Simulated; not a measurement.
# Run report: Mo$_{18}$SeS$_{35}$ (charge +1), single-point calculation (part 1 of 2)

Mo$_{18}$SeS$_{35}$ (defect cell, 54 atoms in the cell, total charge +1), computed with DFT PBE, scalar-relativistic, plane waves, PAW, spin-polarised.

The structure derives from a Materials Project entry.

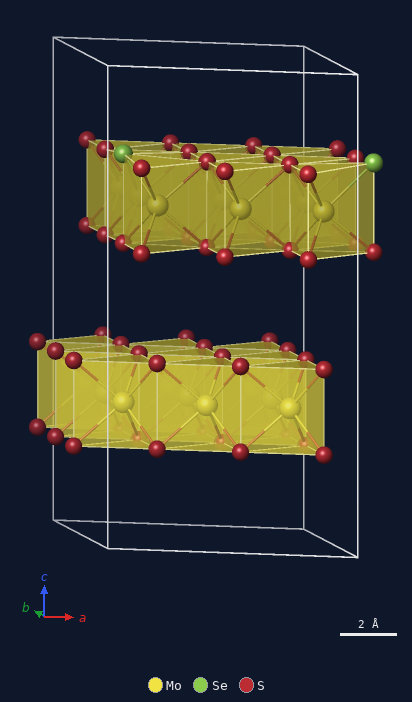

**Figure 1.** The structure (polyhedral view of the cell of the calculation, with the vacuum cut short, seen slightly off an axis; polyhedra are completed across the faces of the cell). An atom can appear more than once, as a periodic image.

Results in brief:

- outcome: converged
- electrons treated: 477
- free energy: −126300.5577 eV
- Fermi energy: 2.912 eV
- gap on the k-point mesh: none (metallic)
- net moment of the cell: 0.00 μB
- integrated absolute moment: 0.00 μB
- largest force (length of the vector): 0.064 eV/Å
- hardware: 8 threads of Arm Neoverse V2, 24 GiB of memory available, shared host
- wall time: 5.1 min (CPU time 40 min)
- peak memory: 11 GiB

Notes:

Notes on the run: some starting moments were not kept. The cell is charged and computed with a neutralising background, so its energy and pressure depend on the cell and aren't those of a real crystal.

The input:
```yaml
crystal:
  lattice:
    - [9.553624, 0.0, 0.0]
    - [-4.776812, 8.273681, 0.0]
    - [0.0, 0.0, 21.670535]
  atoms:
    - { symbol: Mo, position: [0.2232626075, 0.1100876002, 0.1694791385], spin: 0.2 }
    - { symbol: Mo, position: [0.2233270106, 0.4466121827, 0.1694688118], spin: 0.2 }
    - { symbol: Mo, position: [0.2222070433, 0.7777243938, 0.1686647011] }
    - { symbol: Mo, position: [0.5556065675, 0.1111345328, 0.1686640075] }
    - { symbol: Mo, position: [0.5557393618, 0.4446126864, 0.168916532] }
    - { symbol: Mo, position: [0.555588742, 0.7777387961, 0.1686561146] }
    - { symbol: Mo, position: [0.886790439, 0.110059037, 0.1694824003], spin: 0.2 }
    - { symbol: Mo, position: [0.8888673046, 0.4445503703, 0.1689306984] }
    - { symbol: Mo, position: [0.8887603703, 0.777605743, 0.16892799] }
    - { symbol: Mo, position: [0.1110640799, 0.2222627999, 0.831051926] }
    - { symbol: Mo, position: [0.1110684114, 0.5555934695, 0.8310539261] }
    - { symbol: Mo, position: [0.1110667012, 0.8889257752, 0.8310538161] }
    - { symbol: Mo, position: [0.4443988967, 0.2222593095, 0.8310534322] }
    - { symbol: Mo, position: [0.4443964984, 0.5555963415, 0.8310534949] }
    - { symbol: Mo, position: [0.4443993001, 0.8889241635, 0.8310556904] }
    - { symbol: Mo, position: [0.7777324291, 0.2222579732, 0.8310543074] }
    - { symbol: Mo, position: [0.7777324784, 0.5555930833, 0.8310541077] }
    - { symbol: Mo, position: [0.7777285328, 0.8889276224, 0.8310544768] }
    - { symbol: Se, position: [0.111127869, 0.2223275328, 0.2494510338], spin: 0.2 }
    - { symbol: S, position: [0.1109791363, 0.5569173395, 0.2410977623] }
    - { symbol: S, position: [0.1109181062, 0.8873211693, 0.2410741437] }
    - { symbol: S, position: [0.4460133466, 0.222453014, 0.2410660604] }
    - { symbol: S, position: [0.4459884234, 0.5569530387, 0.2410925744] }
    - { symbol: S, position: [0.4444671928, 0.8888578027, 0.2407172211] }
    - { symbol: S, position: [0.7764553665, 0.2224180327, 0.2410932591] }
    - { symbol: S, position: [0.7777629183, 0.5555593057, 0.2410134367] }
    - { symbol: S, position: [0.7763778984, 0.8873486825, 0.2410916575] }
    - { symbol: S, position: [0.2221741456, 0.1111514235, 0.9031684936] }
    - { symbol: S, position: [0.2221760676, 0.444480514, 0.9031700538] }
    - { symbol: S, position: [0.2221769032, 0.777813514, 0.9031716285] }
    - { symbol: S, position: [0.5555102374, 0.1111479947, 0.9031713681] }
    - { symbol: S, position: [0.5555065663, 0.4444830808, 0.9031691618] }
    - { symbol: S, position: [0.5555087826, 0.7778140801, 0.9031727172] }
    - { symbol: S, position: [0.8888463151, 0.1111506229, 0.9031705963] }
    - { symbol: S, position: [0.8888459029, 0.4444810024, 0.9031702954] }
    - { symbol: S, position: [0.8888431753, 0.7778178627, 0.9031701766] }
    - { symbol: S, position: [0.1111182026, 0.222264077, 0.0986901306] }
    - { symbol: S, position: [0.1111125326, 0.5552323343, 0.0967804385] }
    - { symbol: S, position: [0.1110691751, 0.8891366001, 0.0968125889] }
    - { symbol: S, position: [0.4442037654, 0.2222813226, 0.0968026037] }
    - { symbol: S, position: [0.4441789498, 0.555284773, 0.0967646061] }
    - { symbol: S, position: [0.444473458, 0.8888633094, 0.0964806508] }
    - { symbol: S, position: [0.7781578696, 0.2222721154, 0.0968027474] }
    - { symbol: S, position: [0.7778115683, 0.5555631416, 0.0967440834] }
    - { symbol: S, position: [0.7780981395, 0.8891906735, 0.0967875598] }
    - { symbol: S, position: [0.222175651, 0.1111480178, 0.7589429289] }
    - { symbol: S, position: [0.2221775677, 0.4444858597, 0.7589415274] }
    - { symbol: S, position: [0.2221803442, 0.7778155793, 0.7589447652] }
    - { symbol: S, position: [0.5555093538, 0.1111440894, 0.7589453323] }
    - { symbol: S, position: [0.5555095806, 0.444484925, 0.7589440732] }
    - { symbol: S, position: [0.5555086993, 0.7778176684, 0.7589439365] }
    - { symbol: S, position: [0.8888393015, 0.1111467007, 0.7589428919] }
    - { symbol: S, position: [0.8888445864, 0.4444815173, 0.758944883] }
    - { symbol: S, position: [0.8888413718, 0.7778166684, 0.7589450321] }
magnetization:
  spin_polarized: true
total_charge: 1
basis:
  ecutwfc: 420
  fft_grid_basis: typed
kpoints:
  mp_grid: { grid: [3, 3, 1] }
hamiltonian:
  xc: pbe
  pseudopotentials: { kind: paw }
scf:
  occupations: { method: gaussian, width: 0.05 }
output:
  forces: true
  stress: false
  eigenvalues: true
  bader: true
  write_density: true
  volumetric_format: npy
  populations: true
```

Launched with:
```bash
dft run input.yaml --threads 8 --pin off --max-ram 16384MiB --backend cpu --events-out ev --progress --plain --runs-dir out
```

Output:
```
Engine: dft, aarch64-unknown-linux-gnu
Pseudopotentials: kind: paw
Pseudopotential: Mo, paw, valence charge 14, recommended cutoff 420 eV (normal), Mo.paw
Pseudopotential: Se, paw, valence charge 16, recommended cutoff 420 eV (normal), Se.paw
Pseudopotential: S, paw, valence charge 6, recommended cutoff 420 eV (normal), S.paw
Functional definition: PBE
  parameter kappa = 0.804
  parameter beta = 0.06672455060314922
  exchange = pbe_x(kappa = kappa, mu = beta*pi^2/3)
  correlation = pbe_c(beta = beta)
Crystal: 54 atoms, lattice volume = 1712.918 Å³
Basis set: ecut = 420 eV, 33385 PW (Γ), exchange–correlation on 128×128×300 points (8 copies of the dense FFT grid, shifted against one another)
Bands: 293, of which v1, the nominal top of the filled ones, is band 239 counted from 1 (238 counted from 0)
Symmetry: 1 space group operations
Space group: P1 (ITA 1), of the structure as read, at distance tolerance 1.2e-4 Å
Magnetic group: BNS 1.1 (UNI 1), of the structure as read, at distance tolerance 1.2e-4 Å
k-points: 5 of 9 (time reversal used)
Non-local potential: Mo, projectors of the file, l = 0: 3, l = 1: 2, l = 2: 2, l = 3: 1
Non-local potential: Se, projectors of the file, l = 0: 2, l = 1: 2, l = 2: 3, l = 3: 1
Non-local potential: S, projectors of the file, l = 0: 2, l = 1: 2, l = 2: 2
PAW form: soft (Blöchl's): semilocal exchange-correlation on the pseudo side does not see the compensation charge
PAW one-centre angular grid: Mo, 590 points (default); XC on 64 Gauss nodes
PAW one-centre angular grid: Se, 590 points (default); XC on 64 Gauss nodes
PAW one-centre angular grid: S, 110 points (default); XC on 64 Gauss nodes
Starting moments: Σ|m| = 0.8 μB on 4 of 54 sites
Initial wavefunctions: pseudopotential atomic-orbital guess
Functional: x = pbe(κ = 0.804, μ = 0.2195149727645171), c = pbe(β = 0.06672455060314922)
SCF iter   1: F=—  HF=-126324.361399 eV  |F-HF|=—  |Δ(HF+E_count)|=         —  Δρ=3.12e-2 (↑3.12e-2 ↓3.08e-2)  dr2=1.01e2  dr2_m=2.64e-2  M=0.006 μB ∫|m|=0.150 μB  β_m=0.30  ethr=3.10e-3  ⟨swp⟩=7.4  Hψ=13366  notcnv=0
Mixer restart at iter 1: flushing history
preconditioner: auto → Resta (q_TF=auto, 2.205 Å⁻¹)  ε∞=4.7  [insulator: Δε(μ)=0.150 eV  Ē_g=8.371 eV  σ=0.050 eV  W_gap=0.55  n_scr=332 (ndim 8)  ℏωp=16.1 eV  f_vac=0.398  D(μ)=19.82/eV (n_scr^D=92)  ε∞_Penn≈4.7  vacuum switching on, ρ_ref=5.1e-3 e/Å³]
spin=Collinear: Resta preconditioning applied to the charge; magnetization (m = ρ↑ − ρ↓) channel mixes plain (no charge-response kernel on spin).
SCF iter   2: F=—  HF=-126305.412927 eV  |F-HF|=—  |Δ(HF+E_count)|=    1.89e1  Δρ=1.39e-2 (↑1.39e-2 ↓1.35e-2)  dr2=1.78e1  dr2_m=1.22e-2  M=0.077 μB ∫|m|=0.144 μB  β_m=0.36  ethr=3.10e-3  ⟨swp⟩=3.0  Hψ=5732  notcnv=0  defer=421
preconditioner: auto → LDOS  [metal: Δε(μ)=0.051 eV  Ē_g=7.807 eV  σ=0.050 eV  W_gap=0.43  n_scr=332 (ndim 8)  ℏωp=16.1 eV  f_vac=0.399  D(μ)=16.23/eV (n_scr^D=50)]
spin=Collinear: LDOS preconditioning applied to the charge; magnetization (m = ρ↑ − ρ↓) channel mixes plain (no charge-response kernel on spin).
SCF iter   3: F=—  HF=-126301.047179 eV  |F-HF|=—  |Δ(HF+E_count)|=    4.37e0  Δρ=7.22e-3 (↑7.22e-3 ↓7.02e-3)  dr2=3.26e0  dr2_m=4.96e-3  M=0.056 μB ∫|m|=0.104 μB  β_m=0.42  ethr=3.10e-3  ⟨swp⟩=3.0  Hψ=4822  notcnv=0  defer=400
SCF iter   4: F=—  HF=-126300.611426 eV  |F-HF|=—  |Δ(HF+E_count)|=   4.36e-1  Δρ=3.41e-3 (↑3.41e-3 ↓3.32e-3)  dr2=7.59e-1  dr2_m=1.48e-3  M=0.029 μB ∫|m|=0.072 μB  β_m=0.61  ethr=6.84e-4  ⟨swp⟩=2.3  Hψ=4066  notcnv=0  defer=400
SCF iter   5: F=—  HF=-126300.557472 eV  |F-HF|=—  |Δ(HF+E_count)|=   5.40e-2  Δρ=7.34e-4 (↑7.34e-4 ↓7.16e-4)  dr2=1.42e-1  dr2_m=1.04e-4  M=0.011 μB ∫|m|=0.037 μB  β_m=0.66  ethr=1.59e-4  ⟨swp⟩=2.0  Hψ=4171  notcnv=0  defer=400
SCF iter   6: F=—  HF=-126300.557856 eV  |F-HF|=—  |Δ(HF+E_count)|=   3.84e-4  Δρ=2.48e-4 (↑2.38e-4 ↓2.48e-4)  dr2=7.49e-3  dr2_m=8.03e-6  M=0.007 μB ∫|m|=0.018 μB  β_m=0.62  ethr=2.97e-5  ⟨swp⟩=2.0  Hψ=3925  notcnv=0  defer=400
SCF iter   7: F=—  HF=-126300.557631 eV  |F-HF|=—  |Δ(HF+E_count)|=   2.25e-4  Δρ=7.27e-5 (↑6.88e-5 ↓7.27e-5)  dr2=5.00e-4  dr2_m=2.40e-6  M=0.004 μB ∫|m|=0.010 μB  β_m=0.64  ethr=1.57e-6  ⟨swp⟩=2.0  Hψ=4482  notcnv=0  defer=400
SCF iter   8: F=—  HF=-126300.557647 eV  |F-HF|=—  |Δ(HF+E_count)|=   1.56e-5  Δρ=2.30e-5 (↑2.30e-5 ↓2.21e-5)  dr2=1.57e-4  dr2_m=7.94e-7  M=0.003 μB ∫|m|=0.006 μB  β_m=0.66  ethr=1.05e-7  ⟨swp⟩=3.5  Hψ=6189  notcnv=0  defer=400
SCF iter   9: F=—  HF=-126300.557647 eV  |F-HF|=—  |Δ(HF+E_count)|=   3.49e-7  Δρ=8.58e-6 (↑8.58e-6 ↓7.01e-6)  dr2=3.83e-6  dr2_m=1.57e-7  M=0.002 μB ∫|m|=0.004 μB  β_m=0.73  ethr=3.29e-8  ⟨swp⟩=1.1  Hψ=3002  notcnv=0  defer=400
SCF iter  10: F=—  HF=-126300.557662 eV  |F-HF|=—  |Δ(HF+E_count)|=   1.48e-5  Δρ=3.92e-6 (↑2.84e-6 ↓3.92e-6)  dr2=1.07e-6  dr2_m=6.63e-8  M=0.001 μB ∫|m|=0.002 μB  β_m=0.76  ethr=8.04e-10  ⟨swp⟩=2.2  Hψ=5034  notcnv=0  defer=400
SCF iter  11: F=—  HF=-126300.557662 eV  |F-HF|=—  |Δ(HF+E_count)|=   3.20e-7  Δρ=1.38e-6 (↑1.38e-6 ↓1.26e-6)  dr2=4.91e-8  dr2_m=1.97e-8  M=0.001 μB ∫|m|=0.001 μB  β_m=0.77  ethr=2.24e-10  ⟨swp⟩=2.1  Hψ=4472  notcnv=0  defer=400
SCF iter  12: F=—  HF=-126300.557663 eV  |F-HF|=—  |Δ(HF+E_count)|=   2.92e-8  Δρ=6.92e-7 (↑6.92e-7 ↓5.98e-7)  dr2=1.33e-8  dr2_m=5.29e-9  M=0.000 μB ∫|m|=0.001 μB  β_m=0.78  ethr=1.03e-11  ⟨swp⟩=2.9  Hψ=5915  notcnv=0  defer=400
SCF iter  13: F=—  HF=-126300.557663 eV  |F-HF|=—  |Δ(HF+E_count)|=   5.01e-9  Δρ=3.57e-7 (↑3.26e-7 ↓3.57e-7)  dr2=3.36e-9  dr2_m=1.46e-9  M=0.000 μB ∫|m|=0.000 μB  β_m=0.80  ethr=2.78e-12  ⟨swp⟩=2.5  Hψ=5272  notcnv=0  defer=400
SCF iter  14: F=-126300.557663 eV  HF=-126300.557663 eV  |F-HF|=1.75e-10  |Δ(HF+E_count)|=   1.14e-9  Δρ=1.73e-7 (↑1.66e-7 ↓1.73e-7)  dr2=1.11e-9  dr2_m=3.48e-10  M=0.000 μB ∫|m|=0.000 μB  ethr=1.00e-12  ⟨swp⟩=10.4  Hψ=14079  notcnv=0
SCF 1 converged in 14 iterations: F = -126300.557663 eV  dr2 = 1.11e-9
  greatest PAW one-centre occupation: 1.000 electrons in one spin orbital (limit 2), on the Se atom at site 18 (counted from 0), in its partial waves of l = 2
```

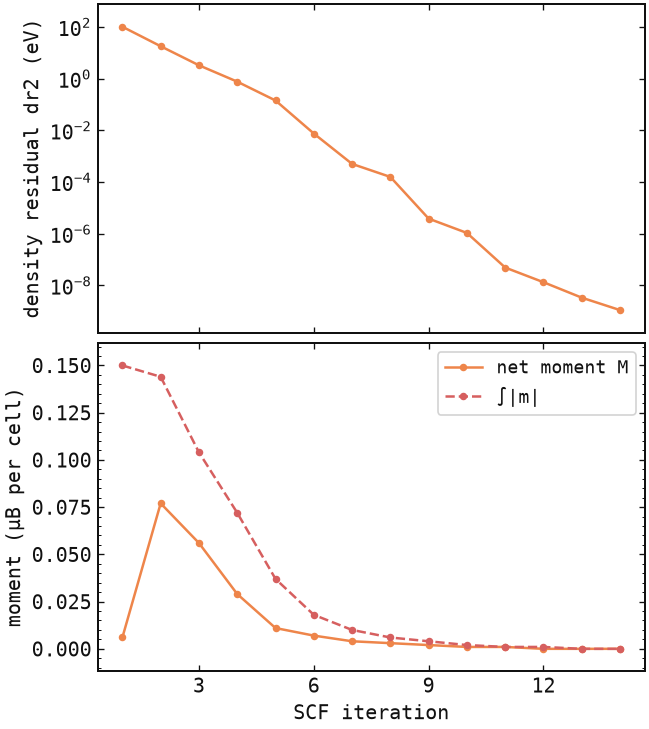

**Figure 2.** Convergence of the self-consistent field: density residual dr2 and magnetic moment against the SCF iteration. The residual falls at every step. The net moment stays at 0.0 μB per cell, and ∫|m| falls to zero.

```
WARN: the starting moments were not kept: the SCF closed with an absolute magnetisation of 2.2e-4 μB, where they sum to 0.8 μB in size (4 sites). That is at most 0.1 of that sum. Measured as dr2_m measures the in/out step, that magnetisation stands 6.6e-10 eV from none, at or under the dr2_threshold of 1.0e-7 eV: it is no larger than a step whose dr2_m would equal this threshold. The system may hold no moment; this SCF shows only that its start led to no more than that. To try another start: raise the starting moments (crystal.atoms[].spin, magnetization.per_species, magnetization.initial_magnetization, or on a non-collinear deck that types none of these the spinor_matrix: blocks that start its atoms; where the total moment is fixed, keep their sum and leave initial_magnetization as it is; typed ones take the place of any that the run laid by itself, positive ones on a crystal's lanthanoids without a Hubbard term where scf.initial_density.shell_occupations: [] is typed) or, if the notice of its spin-set hold's release reads "site moments contracting" or "site moments show no strong build", lengthen the hold (scf.mixing.spin_hold: { on: { confirm: 4 } }). Each may lead to a state that holds a moment. A second SCF, from the converged charge density, with the starting moments and any scf.initial_density.shell_occupations laid on it anew, would have followed, and was not run: the deck does not ask for one (magnetization.retry_lost_moments is false, the default). To let it run, set magnetization.retry_lost_moments: true and run the deck again, where that key's refused combinations let it; where memory then withholds it, that run's warning says so.
SCF converged after 14 iterations
Magnetization: 0.0002 μB (238.5001 up, 238.4999 down)
Absolute magnetization: 0.0002 μB (∫|ρ↑−ρ↓|, with the PAW one-centre terms)
Spin contamination: 0.0000 ħ² per cell (⟨S²⟩ above its minimum at these occupations)
Per-site moments (μB) at R_I (Å): [(3.954675016201306e-6, 0.9932474835498913), (3.9367437450583145e-6, 0.9932603002658096), (4.948908072274143e-6, 0.9935532523954371), (4.938321854625835e-6, 0.9936395886095639), (6.4011637045056705e-6, 0.9947512509645333), (4.898172579134984e-6, 0.993517521839462), (3.945476312185127e-6, 0.9932841744841442), (6.446783181801609e-6, 0.994902601186856), (6.427824693197091e-6, 0.9947443524221883), (7.2118131171770114e-6, 0.9953446557788467), (7.260785360591636e-6, 0.9953384456234776), (7.253201699060774e-6, 0.9953423097398939), (7.297535270314856e-6, 0.9953415850395653), (7.265834135493151e-6, 0.9953387108354452), (7.2562595095139735e-6, 0.9953372978290919), (7.30005916680039e-6, 0.9953398851803014), (7.269745795432578e-6, 0.9953417884475363), (7.255213489362325e-6, 0.9953405158478945), (-3.6224468177693545e-7, 1.047429591360702), (-3.8938106453266064e-7, 0.9935532523954371), (-3.919589142334832e-7, 0.993619622390091), (-3.880469266535338e-7, 0.9936441136903909), (-3.843165722024272e-7, 0.993517521839462), (-3.4379673088446555e-7, 0.9951082983723727), (-3.909771878259912e-7, 0.9936395886095639), (-6.099379555754446e-7, 0.9947443524221883), (-3.8929433918721443e-7, 0.9935208855429364), (8.408885743739826e-8, 0.9953794777077567), (8.736159852255655e-8, 0.9953748865284723), (7.591769257076357e-8, 0.9953784310870606), (6.709325990305248e-8, 0.9953806490459065), (7.811328638289006e-8, 0.995379283859066), (7.52566482065583e-8, 0.9953773722349368), (8.399379191850456e-8, 0.9953774440279611), (7.803514360076757e-8, 0.9953803599493148), (8.325439991906968e-8, 0.9953822661872779), (7.290864758264771e-7, 0.9932474835498913), (2.3023247767965898e-7, 0.9947409683852442), (2.3212233583773238e-7, 0.9947064937284811), (2.3535688381888237e-7, 0.9947588509781391), (2.3596663454443051e-7, 0.9946838055676094), (1.581234354626093e-7, 0.9957683628093256), (2.3276744665178697e-7, 0.9947624989551656), (1.3413185221150979e-8, 0.9953047879390947), (2.3495372663482426e-7, 0.9946955735219989), (-4.406663407061503e-7, 0.9953485368447063), (-4.3678798134345377e-7, 0.9953432978159642), (-4.368742681351131e-7, 0.9953384456234776), (-4.436742017464355e-7, 0.9953396970470382), (-4.425673326178593e-7, 0.995345556543887), (-4.375571264342444e-7, 0.9953372978290919), (-4.4097371395794533e-7, 0.9953411913886916), (-4.4303380551214693e-7, 0.9953422284148739), (-4.39725329620419e-7, 0.9953417884475363)]
Free energy (F): -126300.557663 eV
Harris-Foulkes:  -126300.557663 eV  (|F-HF|=1.75e-10)
Internal energy: -126300.528766 eV  (E = F + TS)
E sigma→0 (E₀):  -126300.543214 eV
Entropy (-TS):   -0.028897 eV (-0.535 meV/atom)
Fermi energy:    2.912159 eV
--- Per-component energies (eV) ---
  E_band       = -6667.947036
  E_kinetic    = 11786.252856
  E_local      = -186080.271684  (includes V_loc(G=0)·N_el)
  E_nonlocal   = 2957.696853
  E_hartree    = 87239.792035
  E_xc         = -6802.638902
  E_vxc        = -7277.051466  (∫ρ·V_xc dr)
  E_paw        = -80536.629708  (= ΣΔE_a)
  E_vpaw       = -2534.153439  (= ΣTr[D̂ρ^β])
  E_aug_tail   = 0.000177  (compensation charges beyond the density's cutoff)
  E_ewald      = 45135.269607
  E_smearing   = -0.028897  (= −TS)
  E_closure    = -0.000000  (closes the sum)
  E_deformation_potential = 9.653989  (in the stress; not in F)
  Σ components = -126300.557663   (vs F -126300.557663, Δ=0.00e0)
```
